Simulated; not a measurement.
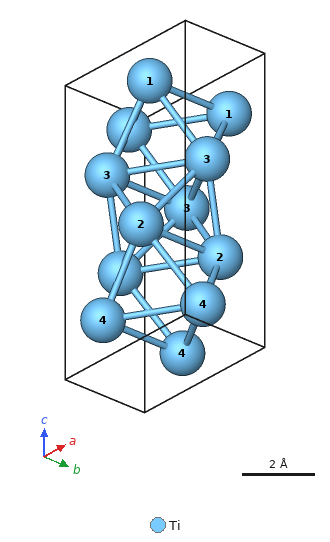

The structure (ball-and-stick view of the cell 2 times as large as that of the calculation, set on its symmetry axes, seen at an oblique angle; atoms are numbered from 1 in the order of the input).

Ti: single-point calculation

System: Ti (4 atoms in the cell).
Method: DFT PBE, scalar-relativistic, plane waves, PAW, PAW set soft_1, no spin polarisation.

The structure derives from an entry of the Crystallography Open Database. Figures and captions count atoms from 1; the log counts them from 0 in places.

The input:
```yaml
crystal:
  lattice:
    - [2.9382568836, 0.0, 0.0]
    - [-1.4691284418, 2.544605104, 0.0]
    - [0.0, 0.0, 9.3011146031]
  atoms:
    - { symbol: Ti, position: [0.2786070087, 0.6666666667, 0.125] }
    - { symbol: Ti, position: [0.3880596579, 0.6666666667, 0.625] }
    - { symbol: Ti, position: [0.6393035044, 0.3333333333, 0.375] }
    - { symbol: Ti, position: [0.694029829, 0.3333333333, 0.875] }
basis:
  ecutwfc: 520.0
kpoints:
  mp_grid: { grid: [18, 18, 6] }
hamiltonian:
  xc: pbe
  pseudopotentials: { kind: paw, paw: { folder: soft_1 } }
scf:
  occupations: { method: gaussian, width: 0.15 }
output:
  forces: true
  stress: true
  eigenvalues: true
  write_density: true
  write_potential: true
  elf: true
  volumetric_format: npy
```

Run on 4 threads of Arm Neoverse V1, 24 GiB of memory available, shared host.

Command:
```bash
dft run input.yaml --threads 4 --pin off --max-ram 8192MiB --backend cpu --events-out ev --progress --plain --runs-dir out
```

The program's output:
```
Engine: dft, aarch64-unknown-linux-gnu
Pseudopotentials: kind: paw
Pseudopotential: Ti, paw, valence charge 12, recommended cutoff 420 eV (normal), [file]
Functional definition: PBE
  parameter kappa = 0.804
  parameter beta = 0.06672455060314922
  exchange = pbe_x(kappa = kappa, mu = beta*pi^2/3)
  correlation = pbe_c(beta = beta)
Crystal: 4 atoms, lattice volume = 69.542 Å³
Basis set: ecut = 520 eV, 1919 PW (Γ), exchange–correlation on 48×48×144 points (8 copies of the dense FFT grid, shifted against one another)
Bands: 29, of which v1, the nominal top of the filled ones, is band 24 counted from 1 (23 counted from 0)
Symmetry: 2 space group operations
Space group: Cc (ITA 9), of the structure as read, at distance tolerance 4.1e-5 Å
k-points: 524 of 1944 (time reversal used)
Non-local potential: Ti, projectors of the file, l = 0: 3, l = 1: 2, l = 2: 3, l = 3: 1
PAW form: soft (Blöchl's): semilocal exchange-correlation on the pseudo side does not see the compensation charge
PAW one-centre angular grid: Ti, 590 points (default); XC on 64 Gauss nodes
Initial density: superposition of atomic densities (chi_scale 0.1, normalization cell)
Initial wavefunctions: pseudopotential atomic-orbital guess
Functional: x = pbe(κ = 0.804, μ = 0.2195149727645171), c = pbe(β = 0.06672455060314922)
SCF iter   1: F=—  HF=-9999.420334 eV  |F-HF|=—  |Δ(HF+E_count)|=         —  Δρ=5.79e-2  dr2=2.44e0  ethr=3.10e-3  ⟨swp⟩=3.8  Hψ=49663  notcnv=0
preconditioner: auto → Kerker (q_TF=auto, 2.565 Å⁻¹)  [metal: Δε(μ)=0.006 eV  Ē_g=2.605 eV  σ=0.150 eV  W_gap=0.02  n_scr=24 (ndim 8)  ℏωp=17.8 eV  f_vac=0.000  D(μ)=3.68/eV (n_scr^D=38)]
SCF iter   2: F=—  HF=-9998.800486 eV  |F-HF|=—  |Δ(HF+E_count)|=   6.20e-1  Δρ=2.61e-2  dr2=5.29e-1  ethr=3.10e-3  ⟨swp⟩=2.3  Hψ=26784  notcnv=0  defer=10
SCF iter   3: F=—  HF=-9998.654347 eV  |F-HF|=—  |Δ(HF+E_count)|=   1.46e-1  Δρ=5.52e-3  dr2=1.60e-2  ethr=1.10e-3  ⟨swp⟩=2.1  Hψ=21782  notcnv=0  defer=10
SCF iter   4: F=—  HF=-9998.654968 eV  |F-HF|=—  |Δ(HF+E_count)|=   6.21e-4  Δρ=8.91e-4  dr2=3.90e-4  ethr=3.33e-5  ⟨swp⟩=2.1  Hψ=21623  notcnv=0  defer=10
SCF iter   5: F=—  HF=-9998.654995 eV  |F-HF|=—  |Δ(HF+E_count)|=   2.63e-5  Δρ=1.27e-4  dr2=9.46e-6  ethr=8.12e-7  ⟨swp⟩=2.2  Hψ=24540  notcnv=0  defer=10
SCF iter   6: F=—  HF=-9998.654975 eV  |F-HF|=—  |Δ(HF+E_count)|=   2.00e-5  Δρ=4.23e-5  dr2=9.22e-7  ethr=1.97e-8  ⟨swp⟩=2.0  Hψ=19275  notcnv=0  defer=10
SCF iter   7: F=-9998.654974 eV  HF=-9998.654974 eV  |F-HF|=1.27e-8  |Δ(HF+E_count)|=   2.14e-7  Δρ=8.04e-6  dr2=4.88e-8  ethr=2.08e-10  ⟨swp⟩=9.0  Hψ=99860  notcnv=0
SCF 1 converged in 7 iterations: F = -9998.654974 eV  dr2 = 4.88e-8
  Residual-converged pass: ⟨swp⟩=1.0  Hψ=17296  notcnv=0  max |occ|·‖R‖ = 7.1e-9 eV (tolerance 1.0e-8 eV)  dr2=4.88e-8  dr2_onsite=3.74e-9  max |Δocc| = 1.7e-10
  greatest PAW one-centre occupation: 0.999 electrons in one spin orbital (limit 2), on the Ti atom at site 3 (counted from 0), in its partial waves of l = 0
```

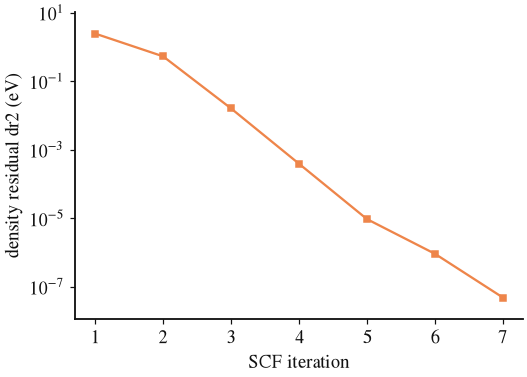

Convergence of the self-consistent field: density residual dr2 against the SCF iteration. The residual falls at every step.

```
SCF converged after 7 iterations
Free energy (F): -9998.654974 eV
Harris-Foulkes:  -9998.654974 eV  (|F-HF|=1.27e-8)
Internal energy: -9998.605916 eV  (E = F + TS)
E sigma→0 (E₀):  -9998.630445 eV
Entropy (-TS):   -0.049058 eV (-12.265 meV/atom)
Fermi energy:    13.247235 eV
--- Per-component energies (eV) ---
  E_band       = -634.713335
  E_kinetic    = 1124.527869
  E_local      = -3496.657405  (includes V_loc(G=0)·N_el)
  E_nonlocal   = 241.948532
  E_hartree    = 1386.508873
  E_xc         = -464.599254
  E_vxc        = -581.760327  (∫ρ·V_xc dr)
  E_paw        = -4168.740391  (= ΣΔE_a)
  E_vpaw       = -695.783304  (= ΣTr[D̂ρ^β])
  E_aug_tail   = -0.000112  (compensation charges beyond the density's cutoff)
  E_ewald      = -4621.594028
  E_smearing   = -0.049058  (= −TS)
  E_closure    = 0.000000  (closes the sum)
  Σ components = -9998.654974   (vs F -9998.654974, Δ=0.00e0)
--- Forces (eV/Å), atoms counted from 1 ---
  atom   1  Ti     0.24361314     0.01428400     0.04432084
  atom   2  Ti    -0.24361314     0.01428400     0.04432084
  atom   3  Ti     0.11906133    -0.01428401    -0.04432095
  atom   4  Ti    -0.11906133    -0.01428401    -0.04432095
  max |Σ_I F_I| component: 2.28e-7 eV/Å
--- Stress (GPa, compression-positive) ---
       -0.006189       0.000000       0.000000
        0.000000      -0.374371       0.176395
        0.000000       0.176395       0.216490
  P = ⅓ Tr σ = -0.0547 GPa (-0.547 kbar)
--- Band table (eV; the first three rows and the last of 524) ---
  k-point 0: bands = ["-43.5327", "-43.4660", "-43.4586", "-43.3909", "-20.1428", "-19.7943", "-19.7777", "-19.5027", "-19.4995", "-19.4659", "-19.4562", "-19.4470", "-19.4454", "-19.4078", "-19.3948", "-19.3903", "7.0977", "8.9460", "8.9511", "10.6091", "13.3082", "13.3460", "13.8105", "13.9532", "13.9596", "13.9862", "14.0474", "14.0579", "14.1188"]
  k-point 1: bands = ["-43.5303", "-43.4809", "-43.4436", "-43.3933", "-20.1309", "-19.8800", "-19.6912", "-19.5017", "-19.4989", "-19.4689", "-19.4620", "-19.4462", "-19.4412", "-19.4160", "-19.3953", "-19.3921", "7.1564", "8.4457", "9.4568", "10.5792", "13.2379", "13.4802", "13.8079", "13.8971", "13.9381", "13.9947", "14.0325", "14.0509", "14.0848"]
  k-point 2: bands = ["-43.5233", "-43.4978", "-43.4266", "-43.4005", "-20.0958", "-19.9662", "-19.6029", "-19.4993", "-19.4974", "-19.4794", "-19.4690", "-19.4619", "-19.4341", "-19.4273", "-19.3962", "-19.3948", "7.3304", "7.9909", "9.9133", "10.4747", "13.2600", "13.6499", "13.6751", "13.8233", "13.8784", "13.9489", "14.0032", "14.0158", "14.1709"]
  k-point 523: bands = ["-43.4171", "-43.3997", "-43.3809", "-43.3635", "-19.9796", "-19.9564", "-19.8901", "-19.8604", "-19.7818", "-19.7013", "-19.6950", "-19.6621", "-19.6053", "-19.5769", "-19.5221", "-19.4972", "10.9755", "11.1825", "11.3672", "11.6379", "11.9185", "12.1771", "12.4813", "12.8178", "13.0849", "13.2577", "13.5419", "13.9254", "14.4213"]
```

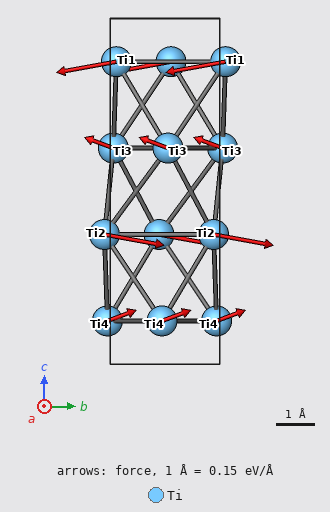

Forces on the atoms as red arrows (ball-and-stick view of the cell 2 times as large as that of the calculation, set on its symmetry axes, along the a axis; atoms are numbered from 1 in the order of the input). The largest act on Ti1, Ti2 (0.25 eV/Å); Ti3, Ti4 (0.13 eV/Å). The geometry is not a stationary point of this energy.

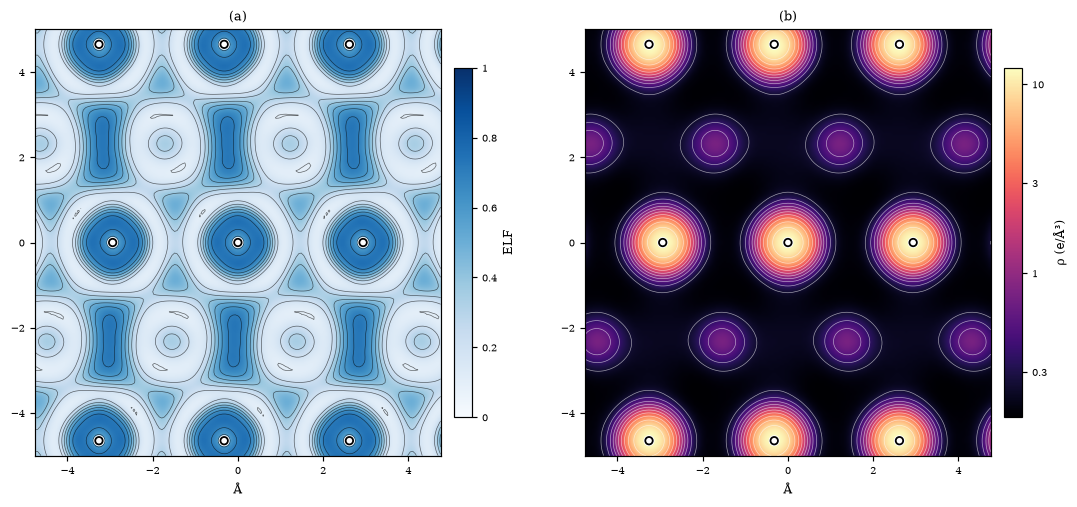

(a) electron localisation function; (b) valence electron density on the (100) plane of the conventional cell. Circles mark the nuclei in the plane (Ti). The section cuts through Ti sites. Ti–Ti (2.94 Å): ρ is about 0.19 e/Å³ halfway; the ELF is about 0.25 at the midpoint; no shared electron pair. Away from the nuclei the density in this plane falls to 0.17 e/Å³ at its lowest.The strong features right at Ti lie inside the PAW spheres (semicore, d or f shells) and say nothing about bonding. The fields are those of the smooth PAW valence density.

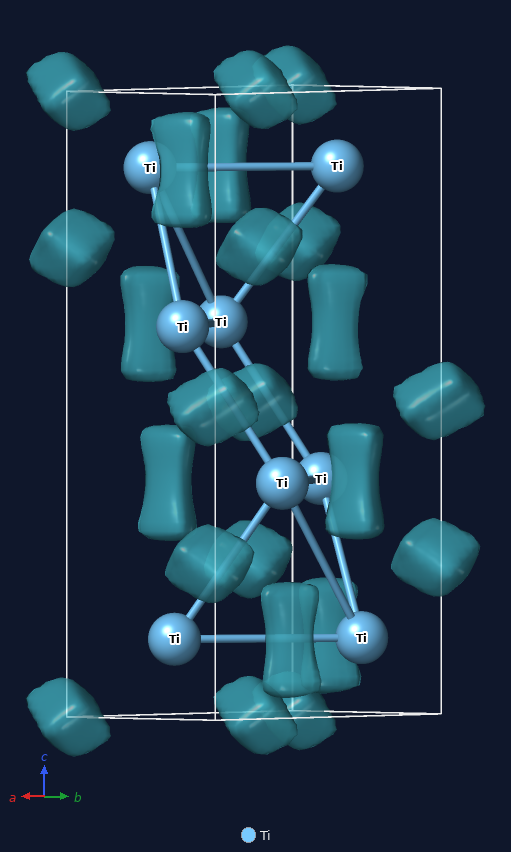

Isosurface of the ELF at 0.55 (cyan), seen at an oblique angle. Only the valence region is drawn (cores and ρ < 0.01 e/Å³ removed). Sticks mark near contacts. The outline is the cell set on symmetry axes. Values along the shortest contacts: Ti–Ti (2.76 Å): the ELF is about 0.15 at the midpoint; no shared electron pair. Ti–Ti (2.84 Å): the ELF is about 0.20 at the midpoint (no localised pair between them).

Summary:

| quantity | value |
| --- | --- |
| outcome | converged |
| space group (tolerance 0.01 Å) | Cc (9) |
| electrons treated | 48 |
| free energy | −9998.6550 eV |
| Fermi energy | 13.247 eV |
| gap on the k-point mesh | none (metallic) |
| pressure | −0.05 GPa |
| largest force (length of the vector) | 0.248 eV/Å |
| wall time | 39 s (CPU time 2.6 min) |
| peak memory | 1.2 GiB |
